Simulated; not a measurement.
## Single-point calculation, with input and output: Mn$_{2}$B (part 1 of 3)

- system: Mn$_{2}$B (I4/mcm, 6 atoms in the cell)
- method: DFT PBE, scalar-relativistic, plane waves, PAW, spin-polarised

The structure derives from an entry of the Crystallography Open Database. It belongs to a series of runs on one base structure; here: structure reported for this formula (I4/mcm, No. 140). Figures and captions count atoms from 1; the log counts them from 0 in places.

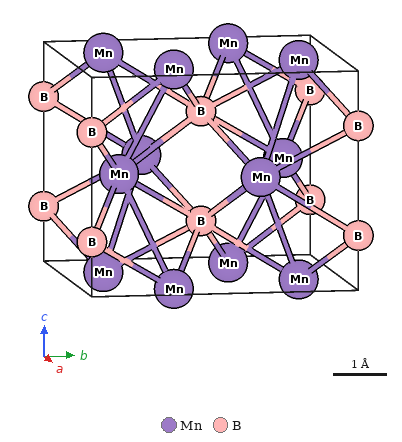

**Figure 1.** The structure (ball-and-stick view of the cell 2 times as large as that of the calculation, set on its symmetry axes, seen slightly off an axis).

### Input file
```yaml
crystal:
  lattice:
    - [-2.574, 2.574, 2.104]
    - [2.574, -2.574, 2.104]
    - [2.574, 2.574, -2.104]
  atoms:
    - { symbol: Mn, position: [0.663, 0.163, 0.826], spin: 4.0 }
    - { symbol: Mn, position: [0.163, 0.337, 0.5], spin: 4.0 }
    - { symbol: Mn, position: [0.337, 0.837, 0.174], spin: 4.0 }
    - { symbol: Mn, position: [0.837, 0.663, 0.5], spin: 4.0 }
    - { symbol: B, position: [0.25, 0.25, 0.0] }
    - { symbol: B, position: [0.75, 0.75, 0.0] }
basis:
  ecutwfc: 420
kpoints:
  mp_grid: { grid: [6, 6, 6] }
hamiltonian:
  xc: pbe
scf:
  occupations: { method: gaussian, width: 0.1 }
  lower_state_search: "off"
output:
  forces: true
  stress: true
  eigenvalues: true
  populations: true
magnetization:
  spin_polarized: true
```

Run on 1 thread of Intel Xeon (Sapphire Rapids), 192 GiB of memory available, shared host.

Run as:
```bash
dft run input.yaml --threads 1 --pin off --max-ram 2560MiB --backend cpu --events-out ev --progress --plain --runs-dir out
```

### Output
```
Engine: dft, x86_64-unknown-linux-gnu
Pseudopotentials: kind: paw
Pseudopotential: Mn, paw, valence charge 15, recommended cutoff 420 eV (normal), Mn.paw
Pseudopotential: B, paw, valence charge 3, recommended cutoff 420 eV (normal), B.paw
Functional definition: PBE
  parameter kappa = 0.804
  parameter beta = 0.06672455060314922
  exchange = pbe_x(kappa = kappa, mu = beta*pi^2/3)
  correlation = pbe_c(beta = beta)
Crystal: 6 atoms, lattice volume = 55.760 Å³
Basis set: ecut = 420 eV, 1079 PW (Γ), exchange–correlation on 60×60×60 points (8 copies of the dense FFT grid, shifted against one another)
Bands: 50, of which v1, the nominal top of the filled ones, is band 33 counted from 1 (32 counted from 0)
Symmetry: 16 space group operations
Space group: I4/mcm (ITA 140), of the structure as read, at distance tolerance 3.8e-5 Å
Magnetic group: BNS 140.541 (UNI 1201), of the structure as read, at distance tolerance 3.8e-5 Å
k-points: 30 of 216
Non-local potential: Mn, projectors of the file, l = 0: 3, l = 1: 2, l = 2: 3, l = 3: 1
Non-local potential: B, projectors of the file, l = 0: 2, l = 1: 2, l = 2: 1
PAW form: soft (Blöchl's): semilocal exchange-correlation on the pseudo side does not see the compensation charge
PAW one-centre angular grid: Mn, 590 points (default); XC on 64 Gauss nodes
PAW one-centre angular grid: B, 110 points (default); XC on 64 Gauss nodes
Initial density: superposition of atomic densities (chi_scale 0.1, normalization cell)
Starting moments: Σ|m| = 16 μB on 4 of 6 sites
Initial wavefunctions: pseudopotential atomic-orbital guess
Functional: x = pbe(κ = 0.804, μ = 0.2195149727645171), c = pbe(β = 0.06672455060314922)
```

Run time: the PBE single point behind this (6 atoms in its input) took 82 s on one thread of Intel Xeon Platinum 8488C (Sapphire Rapids). The machine was shared with other jobs. The program was a development build.
